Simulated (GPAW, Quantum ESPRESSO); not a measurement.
**Core-hole calculation of the Ti K edge in LaTiO3 (Pm-3m)**

Aim: the Ti K edge of LaTiO3 (Pm-3m) by two routes, a Lanczos recursion (XSpectra) and a sum over empty bands (GPAW), to see which features are robust.

Main program and level: Quantum ESPRESSO 7.5; core-hole supercells, plane-wave PAW LDA, without spin-orbit coupling (first program; GPAW 26.7.0 follows as the second).

### Step 1. Set-up

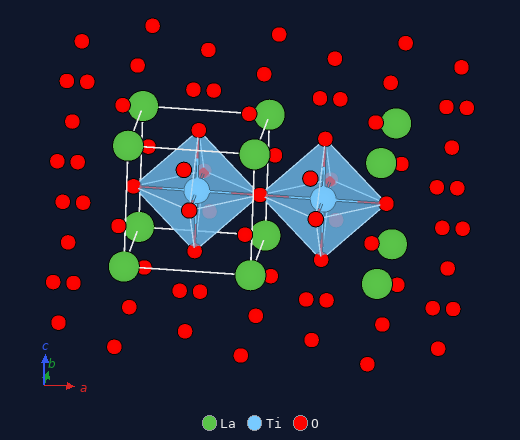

The cell as given, slightly off an axis (lanthanum green, titanium blue, oxygen red). 2×1×1 cells are drawn. Some periodic images of atoms are drawn too.

### Step 2. Ground state of the crystal (Quantum ESPRESSO)

A plain self-consistent run shows whether there is a gap, which decides the set-up of the core-hole run.

File scf.in:

```
&control
   calculation='scf', prefix='x', pseudo_dir='../pp', outdir='tmp', tprnfor=.true.
/
&system
   ibrav=0, nat=5, ntyp=3, nbnd=21
   ecutwfc=75, ecutrho=560
   occupations='smearing', smearing='mv', degauss=0.015
/
&electrons
   conv_thr=5.0e-08, electron_maxstep=120
   mixing_beta=0.5
/
ATOMIC_SPECIES
La 1.0 La.lda-spfn-kjpaw.UPF
Ti3 1.0 Ti.lda-nx-kjpaw.UPF
O 1.0 O.lda-n-kjpaw.UPF
CELL_PARAMETERS angstrom
  3.92000000 0.00000000 0.00000000
  0.00000000 3.92000000 0.00000000
  0.00000000 0.00000000 3.92000000
ATOMIC_POSITIONS crystal
La   0.00000000 0.00000000 0.00000000
Ti3  0.50000000 0.50000000 0.50000000
O    0.50000000 0.00000000 0.50000000
O    0.00000000 0.50000000 0.50000000
O    0.50000000 0.50000000 0.00000000
K_POINTS automatic
7 7 7 0 0 0
```

File La.lda-spfn-kjpaw.ld1.in:

```
&input
   title='La', zed=57., rel=1, iswitch=3, dft='PZ',
   config='[Xe] 4f0.0 5d1.0 6s1.5 6p0.5'
/
&inputp
   file_pseudopw='La.lda-spfn-kjpaw.UPF', author='',
   lpaw=.true.,
   pseudotype=3,
   lloc=-1,
   rcloc=2.0,
   which_augfun='PSQ',
   rmatch_augfun_nc=.true.,
   nlcc=.true.,
   new_core_ps=.true.,
   rcore=1.1,
   tm=.true.,
   lgipaw_reconstruction=.true., use_paw_as_gipaw=.true.
/
8
5S  1  0  2.00  0.00  1.60  1.70  0.0
6S  2  0  1.50  0.00  1.60  1.70  0.0
5P  2  1  6.00  0.00  1.60  2.00  0.0
6P  3  1  0.50  0.00  1.60  2.00  0.0
5D  3  2  1.00  0.00  1.60  2.00  0.0
5D  3  2 -2.00  2.00  1.60  2.00  0.0
4F  4  3  0.00  0.00  1.00  1.50  0.0
4F  4  3 -2.00  0.20  1.00  1.50  0.0
```

File Ti.lda-nx-kjpaw.ld1.in:

```
&input
   title='Ti', zed=22., rel=1, iswitch=3, dft='PZ',
   config='[Ar] 4s2 4p0 3d2'
/
&inputp
   file_pseudopw='Ti.lda-nx-kjpaw.UPF', author='',
   lpaw=.true.,
   pseudotype=3,
   lloc=-1,
   rcloc=2.55,
   which_augfun='PSQ',
   rmatch_augfun_nc=.true.,
   nlcc=.true.,
   new_core_ps=.true.,
   rcore=1.3,
   tm=.true.,
   lgipaw_reconstruction=.true., use_paw_as_gipaw=.true.
/
6
4S  1  0  2.00  0.00  2.00  2.75  0.0
4S  1  0  0.00  3.00  2.00  2.75  0.0
4P  2  1  0.00  0.00  2.00  2.75  0.0
4P  2  1  0.00  3.00  2.00  2.75  0.0
3D  3  2  2.00  0.00  1.20  2.30  0.0
3D  3  2  0.00  0.30  1.20  2.30  0.0
```

File O.lda-n-kjpaw.ld1.in:

```
&input
   title='O', zed=8., rel=1, iswitch=3, dft='PZ',
   config='[He] 2s2 2p4'
/
&inputp
   file_pseudopw='O.lda-n-kjpaw.UPF', author='',
   lpaw=.true.,
   pseudotype=3,
   lloc=-1,
   rcloc=1.1,
   which_augfun='PSQ',
   rmatch_augfun_nc=.true.,
   nlcc=.true.,
   new_core_ps=.true.,
   rcore=0.7,
   tm=.true.,
   lgipaw_reconstruction=.true., use_paw_as_gipaw=.true.
/
4
2S  1  0  2.00  0.00  1.00  1.30  0.0
2S  1  0  0.00  1.00  1.00  1.30  0.0
2P  2  1  4.00  0.00  0.90  1.35  0.0
2P  2  1  0.00  0.05  0.90  1.35  0.0
```

The run is started by

```console
> OMP_NUM_THREADS=1 mpirun --oversubscribe --bind-to none -np 4 pw.x -nk 4 -in scf.in > scf.out
```

Log:

```text
     [... banner and references ...]
using ibrav=0 with symmetry is DISCOURAGED, use correct ibrav instead

     G-vector sticks info
     --------------------

     Using Slab Decomposition

     bravais-lattice index     =            0
     lattice parameter (alat)  =       7.4077  a.u.
     unit-cell volume          =     406.4946 (a.u.)^3
     number of atoms/cell      =            5
     number of atomic types    =            3
     number of electrons       =        33.00
     number of Kohn-Sham states=           21
     kinetic-energy cutoff     =      75.0000  Ry
     charge density cutoff     =     560.0000  Ry
     scf convergence threshold =      5.0E-08
     mixing beta               =       0.5000
     number of iterations used =            8  plain     mixing
     Exchange-correlation= SLA  PZ   NOGX NOGC
                           (   1   1   0   0   0   0   0)

     celldm(1)=   7.407726  celldm(2)=   0.000000  celldm(3)=   0.000000
     celldm(4)=   0.000000  celldm(5)=   0.000000  celldm(6)=   0.000000

     crystal axes: (cart. coord. in units of alat)
               a(1) = (   1.000000   0.000000   0.000000 )
               a(2) = (   0.000000   1.000000   0.000000 )
               a(3) = (   0.000000   0.000000   1.000000 )

     reciprocal axes: (cart. coord. in units 2 pi/alat)
               b(1) = (  1.000000  0.000000  0.000000 )
               b(2) = (  0.000000  1.000000  0.000000 )
               b(3) = (  0.000000  0.000000  1.000000 )

     PseudoPot. #1 for La:     Pseudo is Projector augmented-wave + core cor, Zval = 11.0

     PseudoPot. #2 for Ti:     Pseudo is Projector augmented-wave + core cor, Zval =  4.0

     ../pp/O.lda-n-kjpaw.UPF
     Pseudo is Projector augmented-wave + core cor, Zval =  6.0
     Shape of augmentation charge: PSQ
     Using radial grid of 1095 points,  4 beta functions with:
                l(1) =   0
                l(2) =   0
                l(3) =   1
                l(4) =   1
     Q(r) pseudized with 0 coefficients

     atomic species   valence    mass     pseudopotential
     La               11.00     1.00000     La( 1.00)
     Ti3               4.00     1.00000     Ti( 1.00)
     O                 6.00     1.00000     O ( 1.00)

     48 Sym. Ops., with inversion, found

   Cartesian axes

     site n.     atom                  positions (alat units)
         1        La     tau(   1) = (   0.0000000   0.0000000   0.0000000  )
         2        Ti3    tau(   2) = (   0.5000000   0.5000000   0.5000000  )
         3        O      tau(   3) = (   0.5000000   0.0000000   0.5000000  )
         4        O      tau(   4) = (   0.0000000   0.5000000   0.5000000  )
         5        O      tau(   5) = (   0.5000000   0.5000000   0.0000000  )

     number of k points=    20  Marzari-Vanderbilt smearing, width (Ry)=  0.0150
                       cart. coord. in units 2pi/alat
        k(    1) = (   0.0000000   0.0000000   0.0000000), wk =   0.0058309
        k(    2) = (   0.0000000   0.0000000   0.1428571), wk =   0.0349854
        k(    3) = (   0.0000000   0.0000000   0.2857143), wk =   0.0349854
        k(    4) = (   0.0000000   0.0000000   0.4285714), wk =   0.0349854
        k(    5) = (   0.0000000   0.1428571   0.1428571), wk =   0.0699708
[...]
k(   18) = (   0.2857143   0.2857143   0.4285714), wk =   0.1399417
        k(   19) = (   0.2857143   0.4285714   0.4285714), wk =   0.1399417
        k(   20) = (   0.4285714   0.4285714   0.4285714), wk =   0.0466472

     Dense  grid:    91047 G-vectors     FFT dimensions: (  60,  60,  60)

     Smooth grid:    35585 G-vectors     FFT dimensions: (  45,  45,  45)

     Initial potential from superposition of free atoms

     starting charge      32.9722, renormalised to      33.0000
     Starting wfcs are   41 randomized atomic wfcs
     Checking if some PAW data can be deallocated...

[...]
estimated scf accuracy    <       0.53672645 Ry

     iteration #  3     ecut=    75.00 Ry     beta= 0.50
     Davidson diagonalization with overlap
     ethr =  1.63E-03,  avg # of iterations =  2.0

     total energy              =    -652.15343845 Ry
     estimated scf accuracy    <       0.04392484 Ry

     iteration #  4     ecut=    75.00 Ry     beta= 0.50
     Davidson diagonalization with overlap
     ethr =  1.33E-04,  avg # of iterations = 11.8

     total energy              =    -652.19239574 Ry
     estimated scf accuracy    <       0.02217102 Ry

     iteration #  5     ecut=    75.00 Ry     beta= 0.50
     Davidson diagonalization with overlap
     ethr =  6.72E-05,  avg # of iterations =  4.4

     total energy              =    -652.19426167 Ry
     estimated scf accuracy    <       0.00425269 Ry

[...]
total energy              =    -652.19682307 Ry
[...]
iteration # 18     ecut=    75.00 Ry     beta= 0.50
     Davidson diagonalization with overlap
     ethr =  5.29E-09,  avg # of iterations =  4.0

     total energy              =    -652.19682359 Ry
     estimated scf accuracy    <       0.00000579 Ry

     iteration # 19     ecut=    75.00 Ry     beta= 0.50
     Davidson diagonalization with overlap
     ethr =  5.29E-09,  avg # of iterations =  1.1

     total energy              =    -652.19682162 Ry
     estimated scf accuracy    <       0.00000510 Ry

     iteration # 20     ecut=    75.00 Ry     beta= 0.50
     Davidson diagonalization with overlap
     ethr =  5.29E-09,  avg # of iterations =  5.7

     End of self-consistent calculation

          k = 0.0000 0.0000 0.0000 (  4457 PWs)   bands (ev):

   -20.3218  -6.8887  -5.9398  -5.9398  -3.8672  -3.8672  -3.8672   7.4765
     7.4765   7.4765   8.5966   8.5966   8.5966   9.9428   9.9428   9.9428
    12.7726  12.7726  12.7726  13.3751  13.3751

          k = 0.0000 0.0000 0.1429 (  4465 PWs)   bands (ev):

   -20.3107  -6.9620  -5.9814  -5.9304  -3.8491  -3.8491  -3.6576   7.2421
     7.4128   7.4128   8.3515   8.3845   8.3845   9.3739   9.8242   9.8242
    12.8131  13.2038  13.2038  13.6567  13.7463

          k = 0.0000 0.0000 0.2857 (  4460 PWs)   bands (ev):

   -20.2853  -7.2005  -5.9091  -5.9027  -3.8077  -3.8077  -3.2751   6.7274
[...]
12.9057  14.0339  14.0340  14.1687  14.3937

          k = 0.0000 0.0000 0.4286 (  4456 PWs)   bands (ev):

[...]
12.9812  14.3753  14.5093  14.5114  14.6519

          k = 0.0000 0.1429 0.1429 (  4467 PWs)   bands (ev):

[...]
13.1576  13.2963  13.3071  13.9311  14.1350

[...]
k = 0.2857 0.2857 0.4286 (  4473 PWs)   bands (ev):

[...]
14.3314  14.3493  14.5480  14.6106  15.1522

          k = 0.2857 0.4286 0.4286 (  4470 PWs)   bands (ev):

[...]
6.3395   6.5831   6.9437   6.9725   7.1393   9.2736   9.3331   9.7528
    14.4184  14.4410  14.5560  14.6965  14.8472

          k = 0.4286 0.4286 0.4286 (  4470 PWs)   bands (ev):

   -20.1744  -5.9927  -5.8091  -5.8091  -4.2856  -4.2856  -4.1081   5.7473
     6.5910   6.5910   6.7658   6.9358   6.9358   9.6954   9.6954   9.7906
    14.4738  14.4741  14.5179  14.7737  14.8989

     the Fermi energy is    13.5762 ev

!    total energy              =    -652.19682282 Ry
     total all-electron energy =    -19127.783893 Ry
     estimated scf accuracy    <          5.9E-09 Ry
     smearing contrib. (-TS)   =       0.00059628 Ry
     internal energy E=F+TS    =    -652.19741911 Ry

     The total energy is F=E-TS. E is the sum of the following terms:
     one-electron contribution =      -3.94021745 Ry
     hartree contribution      =      28.18791049 Ry
     xc contribution           =    -114.44531010 Ry
     ewald contribution        =    -153.35686207 Ry
     one-center paw contrib.   =    -408.64293998 Ry

     convergence has been achieved in  20 iterations

     Forces acting on atoms (cartesian axes, Ry/au):

     atom    1 type  1   force =     0.00000000    0.00000000    0.00000000
     atom    2 type  2   force =     0.00000000    0.00000000    0.00000000
     atom    3 type  3   force =     0.00000000    0.00000000    0.00000000
     atom    4 type  3   force =     0.00000000    0.00000000    0.00000000
     atom    5 type  3   force =     0.00000000    0.00000000    0.00000000

     Total force =     0.000000     Total SCF correction =     0.000000

     XML data file, charge density, pseudopotentials, collected wavefunctions

=------------------------------------------------------------------------------=
   JOB DONE.
=------------------------------------------------------------------------------=
```

The job ended after 83 s (4 MPI ranks of Arm Neoverse N1, shared host; peak memory 0.32 GiB; 5.5 min of CPU time).

Absorbing atoms carry a label of their own (element plus a letter or digit), as the spectrum program needs them as separate species.

The mesh shows no gap, so the system is treated as a metal and the core electron is put at the Fermi level (neutral cell).

### Step 3. Spectrum without a core hole, Ti atom 2 (Quantum ESPRESSO)

Without a hole the spectrum is the empty density of states of the right symmetry on the absorber, weighted by matrix elements. It needs only the small cell and serves as the baseline.

The absorber has 6 O at 1.96 Å (octahedral, site symmetry m-3m).

File xspectra.in:

```
&input_xspectra
   calculation='xanes_dipole', edge='K'
   prefix='x', outdir='tmp', xiabs=2, xe0=13.5762
   xonly_plot=.false., x_save_file='xanes.sav'
   xniter=3000, xcheck_conv=20, xerror=0.005
   xcoordcrys=.false., xepsilon(1)=1, xepsilon(2)=0, xepsilon(3)=0
/
&plot
   xnepoint=352, xemin=-10, xemax=45, terminator=.true., cut_occ_states=.true.
   xgamma=0.47
/
&pseudos
   filecore='../Ti.wfc'
/
&cut_occ
   cut_desmooth=0.1, cut_stepl=0.05, cut_stepu=0.05, cut_ierror=1e-5
/
6 6 6 0 0 0
```

The run is started by

```console
> OMP_NUM_THREADS=1 mpirun --oversubscribe --bind-to none -np 4 xspectra.x -nk 4 -in xspectra.in > xspectra.out
```

Log:

```text
     [... banner and references ...]
Reading input_file

     calculation: xanes_dipole

     xepsilon  [cartesian coordinates]:   1.000000   0.000000   0.000000

     xonly_plot: FALSE
        => complete calculation: Lanczos + spectrum plot

     filecore (core-wavefunction file): ../Ti.wfc

     main plot parameters:
        cut_occ_states: TRUE
        gamma_mode:  constant
        -> using xgamma [eV]:  0.47
        xemin [eV]: -10.00
        xemax [eV]:  45.00
        xnepoint:  352
        xe0 [eV]:  13.576200 (energy zero read in input file)

[...]
Results of STEP 1 successfully written in x_save_file
     x_save_file name:
     ->  xanes.sav
     x_save_file version:  2

     ... End STEP 1 ...

     ... Begin STEP 2 ...

     The spectrum is calculated using the following parameters:
        xe0 [eV]:   13.5762
        the occupied states are elimintate from the spectrum
        xemin [eV]: -10.00
        xemax [eV]:  45.00
        xnepoint:  352
        constant broadening parameter [eV]:    0.470
        Core level energy [eV]:  -4966.
         (from electron binding energy of neutral atoms in X-ray data booklet)

     Cross-section successfully written in xanes.dat

     ... End STEP 2 ...

                                END JOB XSpectra
```

It took 2.2 min on 4 MPI ranks; peak memory 0.28 GiB; 8.7 min of CPU time.

The Ti K spectrum, Ti atom 2, no core hole (energy from the energy zero of the input (xe0, at the border of filled and empty states); intensity scaled to a mean of 1 over the first 20 eV; the points at xe0, where the cut of filled states can leave a spike, are interpolated):

```tsv
E (eV)	intensity
-2.0	0.02
-0.5	0.04
1.0	0.08
2.5	0.17
4.0	0.30
5.5	0.24
7.0	0.14
8.5	0.22
10.0	0.36
11.5	1.47
13.0	2.35
14.5	2.23
16.0	1.99
17.5	2.23
19.0	1.48
20.5	2.12
22.0	2.57
23.5	1.73
25.0	2.27
26.5	2.25
28.0	1.95
29.5	2.34
31.0	1.74
```

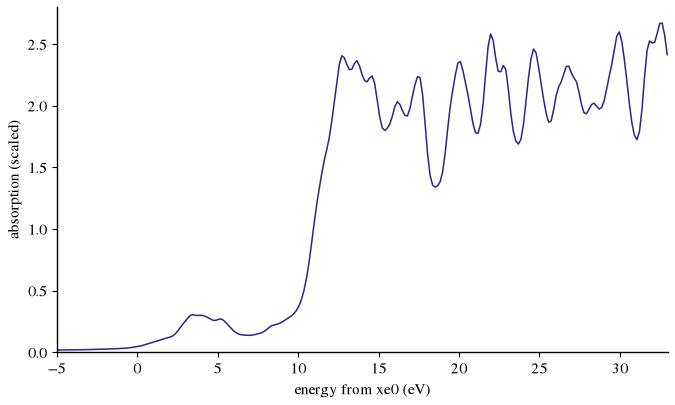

The Ti K edge, Ti atom 2, no core hole: main maxima at 22.0, 24.6 and 30.0 eV.

Main maxima below 30 eV (height): 3.5 eV (0.30), 12.7 eV (2.41), 13.7 eV (2.37), 20.1 eV (2.36), 22.0 eV (2.58), 24.6 eV (2.46) and 30.0 eV (2.60). A K edge sees empty p states. The first eV above the zero hold little dipole weight, as the lowest empty bands are of d character; the main edge, of 4p character, rises through 0.6 near 11 eV above the zero.

### Step 4. Another broadening

The final state's lifetime shortens with energy, so measured features broaden above the edge; the saved Lanczos coefficients are redrawn with a width that grows.

File xspectra_plot.in:

```
&input_xspectra
   calculation='xanes_dipole', edge='K'
   prefix='x', outdir='tmp', xiabs=2, xe0=13.5762
   xonly_plot=.true., x_save_file='xanes.sav'
   xniter=3000, xcheck_conv=20, xerror=0.005
   xcoordcrys=.false., xepsilon(1)=1, xepsilon(2)=0, xepsilon(3)=0
/
&plot
   xnepoint=352, xemin=-10, xemax=45, terminator=.true., cut_occ_states=.true.
   gamma_mode='variable', gamma_energy(1)=4, gamma_energy(2)=25, gamma_value(1)=0.47, gamma_value(2)=4
/
&pseudos
   filecore='../Ti.wfc'
/
&cut_occ
   cut_desmooth=0.1, cut_stepl=0.05, cut_stepu=0.05, cut_ierror=1e-5
/
6 6 6 0 0 0
```

The run is started by

```console
> OMP_NUM_THREADS=1 xspectra.x -in xspectra_plot.in > xspectra_plot.out
```

Log:

```text
     [... banner and references ...]
Reading input_file
     -------------------------------------------------------------------------

     calculation: xanes_dipole

     xonly_plot: TRUE
        => only the spectrum plot

     main plot parameters:
        cut_occ_states: TRUE
        gamma_mode:  variable
        -> first, constant up to point ( 4.00, 0.47) [eV]
        -> then, linear up to point (25.00, 4.00) [eV]
        -> finally, constant up to xemax
        xemin [eV]: -10.00
        xemax [eV]:  45.00
        xnepoint:  352
[...]
xemin [eV]: -10.00
        xemax [eV]:  45.00
        xnepoint:  352
        energy-dependent broadening parameter:
         -> first, constant up to point ( 4.00, 0.47) [eV]
         -> then, linear up to point (25.00, 4.00) [eV]
         -> finally, constant up to xemax
        Core level energy [eV]:  -4966.
         (from electron binding energy of neutral atoms in X-ray data booklet)

     Cross-section successfully written in xanes.dat

     -------------------------------------------------------------------------
                                END JOB XSpectra
     -------------------------------------------------------------------------
[key lines of the parts left out:]
Fermi level [eV]:  13.9311
```

Wall time 3.1 s (1 MPI rank); peak memory 0.05 GiB.

With a Lorentzian half width 0.47 eV up to 4 eV, rising linearly to 4 eV at 25 eV, the maxima are 3.5 eV (0.33), 14.3 eV (1.90) and 28.2 eV (1.99).

### Step 5. Supercell without a hole, the energy reference (Quantum ESPRESSO)

The photon energy needs a difference of total energies, so the cell and mesh of the coming hole run are first run without a hole.

File scf.in:

```
&control
   calculation='scf', prefix='x', pseudo_dir='../pp', outdir='tmp', tprnfor=.true.
/
&system
   ibrav=0, nat=10, ntyp=3, nbnd=40
   ecutwfc=75, ecutrho=560
   occupations='smearing', smearing='mv', degauss=0.015
/
&electrons
   conv_thr=1.0e-07, electron_maxstep=120
   mixing_beta=0.5
/
ATOMIC_SPECIES
La 1.0 La.lda-spfn-kjpaw.UPF
Ti 1.0 Ti.lda-nx-kjpaw.UPF
O 1.0 O.lda-n-kjpaw.UPF
CELL_PARAMETERS angstrom
  3.92000000 0.00000000 3.92000000
  0.00000000 3.92000000 3.92000000
  -3.92000000 0.00000000 3.92000000
ATOMIC_POSITIONS crystal
La   0.00000000 0.00000000 0.00000000
La   0.50000000 0.00000000 0.50000000
Ti   0.25000000 0.50000000 0.75000000
Ti   0.75000000 0.50000000 0.25000000
O    0.50000000 0.00000000 0.00000000
O    0.00000000 0.00000000 0.50000000
O    0.00000000 0.50000000 0.00000000
O    0.50000000 0.50000000 0.50000000
O    0.00000000 0.50000000 0.50000000
O    0.50000000 0.50000000 0.00000000
K_POINTS automatic
7 7 7 0 0 0
```

The run is started by

```console
> OMP_NUM_THREADS=1 mpirun --oversubscribe --bind-to none -np 4 pw.x -nk 4 -in scf.in > scf.out
```

Log:

```text
     [... banner and references ...]
[banner, memory and clock lines left out]
Found identity + ( -0.5000  0.0000 -0.5000) symmetry
     This is a supercell, fractional translations are disabled
     using ibrav=0 with symmetry is DISCOURAGED, use correct ibrav instead

     G-vector sticks info

     bravais-lattice index     =            0
     lattice parameter (alat)  =      10.4761  a.u.
     unit-cell volume          =     812.9892 (a.u.)^3
[...]
atom    1 type  1   force =     0.00000000    0.00000000    0.00000000
     atom    2 type  1   force =    -0.00000000    0.00000000    0.00000000
     atom    3 type  2   force =     0.00000000    0.00000000   -0.00000000
[...]
atom    9 type  3   force =    -0.00000000    0.00000000   -0.00000000
     atom   10 type  3   force =     0.00000000    0.00000000   -0.00000000

     Total force =     0.000000     Total SCF correction =     0.000000

     XML data file, charge density, pseudopotentials, collected wavefunctions
[key lines of the parts left out:]
!    total energy              =   -1304.39158909 Ry
the Fermi energy is    13.6285 ev
convergence has been achieved in  30 iterations
```

Run time: 6.7 min. Hardware: 4 MPI ranks; peak memory 0.61 GiB; 27 min of CPU time.

Reference energy: -520493.488 eV with the cores included.

(Continued in part 2 of 4.)

[Banner, clock and machine lines of the logs are left out without a mark of their own.]

[Logs are printed without paths, hosts, clocks, repeated set-up lines and the standing remarks that a program may print on its own settings, such as how far it seeks lower states.]

[Hosts, paths, dates, database ids (printed as entryN), source tags and the programs' standing remarks are cut or masked in the printed files.]

[Lists of maxima count a maximum above −3 eV only where it reaches 4 % of the highest in the window and stands out from its surroundings by 2 % of it (1.5 % where it reaches 55 %); shoulders and weaker maxima are passed over, and of the rest the first, up to two pre-edge ones and the few strongest are named.]
